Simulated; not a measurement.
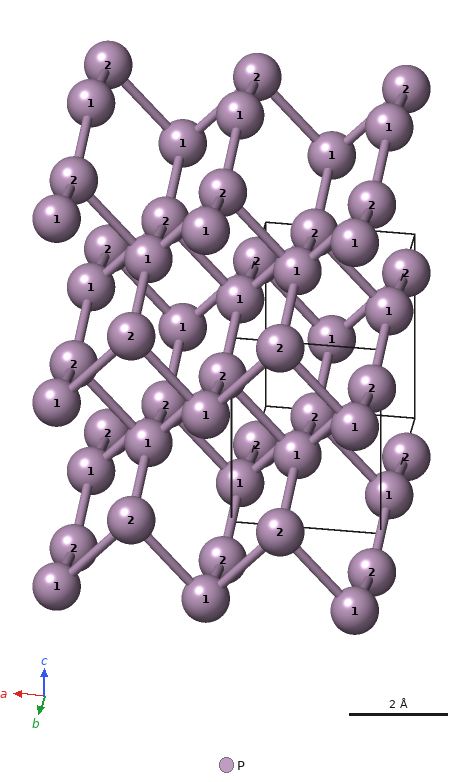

The input geometry (ball-and-stick view of the cell 2 times as large as that of the calculation, set on its symmetry axes, repeated 2 × 2 × 2, seen at an oblique angle; atoms are numbered from 1 in the order of the input).

# Run report: P, single-point calculation

The run: single-point calculation of P (2 atoms in the cell). Method and program: DFT r2SCAN, scalar-relativistic, plane waves, PAW, no spin polarisation.

The structure derives from a Materials Project entry. It belongs to a series of runs on one base structure; here: ratio of the length along z to the lengths across it x 1.3, volume and fractional coordinates fixed. Figures and captions count atoms from 1; the log counts them from 0 in places.

Input
```yaml
crystal:
  lattice:
    - [-1.5498635453, 2.3045459397, 2.2142597904]
    - [1.5498635453, -2.3045459397, 2.2142597904]
    - [1.5498635453, 2.3045459397, -2.2142597904]
  atoms:
    - { symbol: P, position: [0.80330911, 0.05330911, 0.75] }
    - { symbol: P, position: [0.19669089, 0.94669089, 0.25] }
basis:
  ecutwfc: 350.0
kpoints:
  mp_grid: { grid: [10, 10, 10] }
hamiltonian:
  xc: r2scan
scf:
  occupations: { method: gaussian, width: 0.15 }
output:
  forces: true
  stress: true
  eigenvalues: true
```

Run on 1 thread of Intel Xeon @ 2.50GHz (Skylake/Cascade Lake), 189 GiB of memory available, shared host.

Launch command:
```bash
dft run input.yaml --threads 1 --pin off --max-ram 2560MiB --backend cpu --events-out ev --progress --plain --runs-dir out
```

Log
```
Warning: basis.ecutwfc = 350 eV is below the records' recommended 500 eV, and the density's cutoff is lower with it unless basis.ecutrho_ratio is high enough to keep the records' density cutoff: compare with a run at a higher cutoff
Engine: dft, x86_64-unknown-linux-gnu
Pseudopotentials: kind: paw
Pseudopotential: P, paw, valence charge 5, recommended cutoff 500 eV (meta_gga), P.paw
Functional definition: r2SCAN
  parameter k0 = 0.174
  parameter k1 = 0.065
  parameter a1 = 4.9479
  exchange = r2scan_x(k0 = k0, k1 = k1, a1 = a1)
  correlation = r2scan_c
Crystal: 2 atoms, lattice volume = 31.635 Å³
Basis set: ecut = 350 eV, 481 PW (Γ), exchange–correlation on 96×96×96 points (64 copies of the dense FFT grid, shifted against one another)
Bands: 9, of which v1, the nominal top of the filled ones, is band 5 counted from 1 (4 counted from 0)
Symmetry: 8 space group operations
Space group: Imma (ITA 74), of the structure as read, at distance tolerance 3.2e-5 Å
k-points: 171 of 1000
Non-local potential: P, projectors of the file, l = 0: 2, l = 1: 2, l = 2: 2
PAW form: soft (Blöchl's): semilocal exchange-correlation on the pseudo side does not see the compensation charge
PAW frozen core: P, regenerated for the run's functional (the file was generated under x = pbe(κ = 0.804, μ = 0.2195149727645171), c = pbe(β = 0.06672455060314922))
PAW one-centre angular grid: P, 302 points (default); XC on 160 Gauss nodes
Initial density: superposition of atomic densities (neutral atoms: chi_scale 0, normalization atom), corrected by the library's trained network
Initial wavefunctions: pseudopotential atomic-orbital guess
Functional: x = r2scan, c = r2scan; τ floored in thin density (d = 2e-4 eV/Å³)
SCF iter   1: F=—  HF=-1517.579601 eV  |F-HF|=—  |Δ(HF+E_count)|=         —  Δρ=5.15e-3  dr2=6.04e-3  dr2_τ=1.10e-2  ethr=1.77e-3  ⟨swp⟩=6.2  Hψ=13054  notcnv=0
preconditioner: auto → none  [metal: Δε(μ)=0.005 eV  Ē_g=11.491 eV  σ=0.150 eV  W_gap=0.02  n_scr=4 (ndim 8)  ℏωp=20.9 eV  f_vac=0.000  D(μ)=0.70/eV (n_scr^D=4)  sad-step TF]
SCF iter   2: F=—  HF=-1517.608964 eV  |F-HF|=—  |Δ(HF+E_count)|=   2.94e-2  Δρ=3.68e-3  dr2=3.27e-3  dr2_τ=3.42e-5  ethr=6.04e-5  ⟨swp⟩=2.0  Hψ=3876  notcnv=0
SCF iter   3: F=—  HF=-1517.609385 eV  |F-HF|=—  |Δ(HF+E_count)|=   4.21e-4  Δρ=5.67e-4  dr2=9.06e-5  dr2_τ=6.12e-6  ethr=3.27e-5  ⟨swp⟩=2.5  Hψ=2363  notcnv=0
SCF iter   4: F=—  HF=-1517.609444 eV  |F-HF|=—  |Δ(HF+E_count)|=   5.91e-5  Δρ=3.39e-4  dr2=2.51e-5  dr2_τ=1.67e-6  ethr=9.06e-7  ⟨swp⟩=2.8  Hψ=2398  notcnv=0
SCF iter   5: F=—  HF=-1517.609464 eV  |F-HF|=—  |Δ(HF+E_count)|=   1.99e-5  Δρ=4.42e-5  dr2=5.37e-7  dr2_τ=2.29e-8  ethr=2.51e-7  ⟨swp⟩=2.2  Hψ=2302  notcnv=0
SCF iter   6: F=—  HF=-1517.609464 eV  |F-HF|=—  |Δ(HF+E_count)|=   7.18e-8  Δρ=4.42e-5  dr2=5.63e-7  dr2_τ=1.27e-8  ethr=1.00e-9  ⟨swp⟩=8.4  Hψ=9430  notcnv=0
SCF iter   7: F=-1517.609464 eV  HF=-1517.609464 eV  |F-HF|=1.34e-8  |Δ(HF+E_count)|=   2.26e-7  Δρ=9.76e-6  dr2=2.60e-8  dr2_τ=6.01e-10  ethr=1.00e-9  ⟨swp⟩=3.4  Hψ=6127  notcnv=0
SCF 1 converged in 7 iterations: F = -1517.609464 eV  dr2 = 2.60e-8
  greatest PAW one-centre occupation: 0.815 electrons in one spin orbital (limit 2), on the P atom at site 1 (counted from 0), in its partial waves of l = 0
```

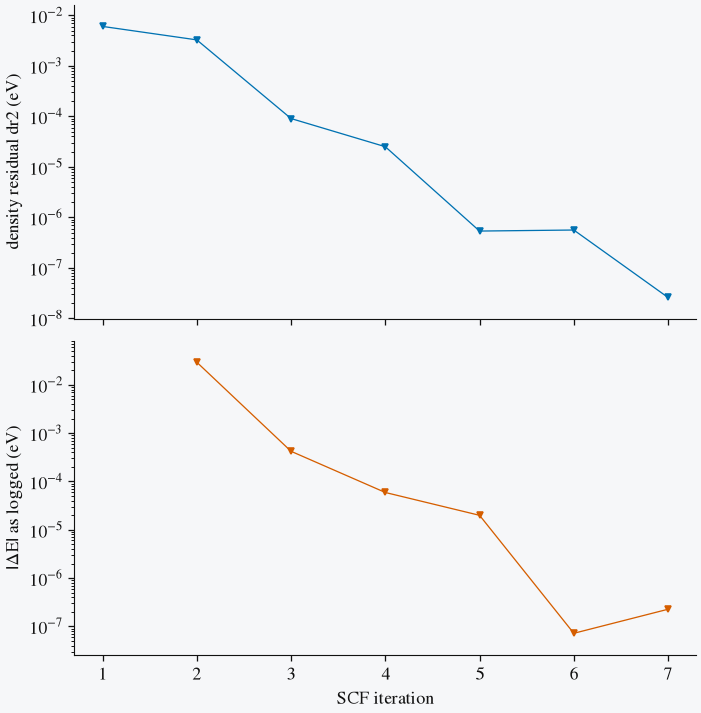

Convergence of the self-consistent field: density residual dr2 and size of the energy change against the SCF iteration. The residual falls almost steadily, with no more than small rises.

```
SCF converged after 7 iterations
Free energy (F): -1517.609464 eV
Harris-Foulkes:  -1517.609464 eV  (|F-HF|=1.34e-8)
Internal energy: -1517.601857 eV  (E = F + TS)
E sigma→0 (E₀):  -1517.605661 eV
Entropy (-TS):   -0.007607 eV (-3.803 meV/atom)
Fermi energy:    10.061847 eV
--- Per-component energies (eV) ---
  E_band       = 28.831495
  E_kinetic    = 141.607809
  E_local      = -71.441660  (includes V_loc(G=0)·N_el)
  E_nonlocal   = 66.336268
  E_hartree    = 16.534924
  E_xc         = -117.152700
  E_vxc        = -131.240724  (∫ρ·V_xc dr)
  E_paw        = -1151.445001  (= ΣΔE_a)
  E_vpaw       = -15.644959  (= ΣTr[D̂ρ^β])
  E_aug_tail   = 0.000015  (compensation charges beyond the density's cutoff)
  E_vtau       = 6.145945  (kinetic-family band-sum trace: ∫τ·v_τ [+ j·A + Jᵃ·Aᵃ] dr)
  E_ewald      = -401.859827
  E_core_change = -0.181684  (= ΣΔE_core)
  E_smearing   = -0.007607  (= −TS)
  E_closure    = -0.000000  (closes the sum)
  Σ components = -1517.609464   (vs F -1517.609464, Δ=0.00e0)
--- Forces (eV/Å), atoms counted from 1 ---
  atom   1  P      0.00000000     0.00000000     1.19655256
  atom   2  P      0.00000000     0.00000000    -1.19655256
  max |Σ_I F_I| component: 0.00e0 eV/Å
--- Stress (GPa, compression-positive) ---
       11.475182       0.000000       0.000000
        0.000000      14.101106      -0.000000
        0.000000      -0.000000     -13.241457
  P = ⅓ Tr σ = 4.1116 GPa (41.116 kbar)
--- Band table (eV; the first three rows and the last of 171) ---
  k-point 0: bands = ["-7.0357", "5.6329", "6.0111", "6.4726", "10.2234", "11.1454", "13.0210", "14.3806", "17.7264"]
  k-point 1: bands = ["-6.8280", "4.5729", "6.2943", "7.1876", "9.0980", "11.6023", "12.2632", "14.4637", "16.9514"]
  k-point 2: bands = ["-6.2084", "3.3376", "5.9539", "7.1780", "8.6335", "10.7091", "12.8531", "12.9097", "16.7552"]
  k-point 170: bands = ["-2.4319", "-0.8602", "1.3556", "3.7611", "7.0487", "12.2651", "16.9479", "19.7010", "21.0800"]
```

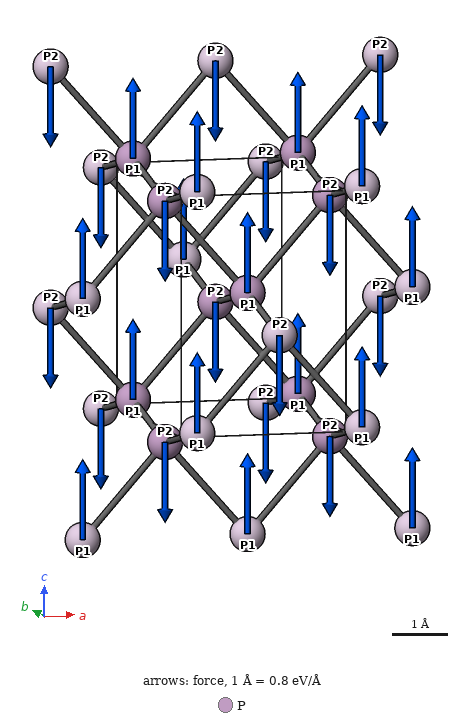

Forces on the atoms as blue arrows (ball-and-stick view of the cell 2 times as large as that of the calculation, set on its symmetry axes, seen slightly off an axis; neighbours outside the cell are drawn fainter; atoms are numbered from 1 in the order of the input). The largest act on P1, P2 (1.20 eV/Å). The geometry is not a stationary point of this energy.

Key numbers

- outcome: converged
- space group (tolerance 0.01 Å): Imma (74)
- electrons treated: 10
- free energy: −1517.6095 eV
- Fermi energy: 10.062 eV
- gap on the k-point mesh: none (metallic)
- pressure: 4.11 GPa
- largest force (length of the vector): 1.197 eV/Å
- wall time: 11 s
- peak memory: 0.39 GiB

Remarks

The program warns: the cutoff is below the recommended one.
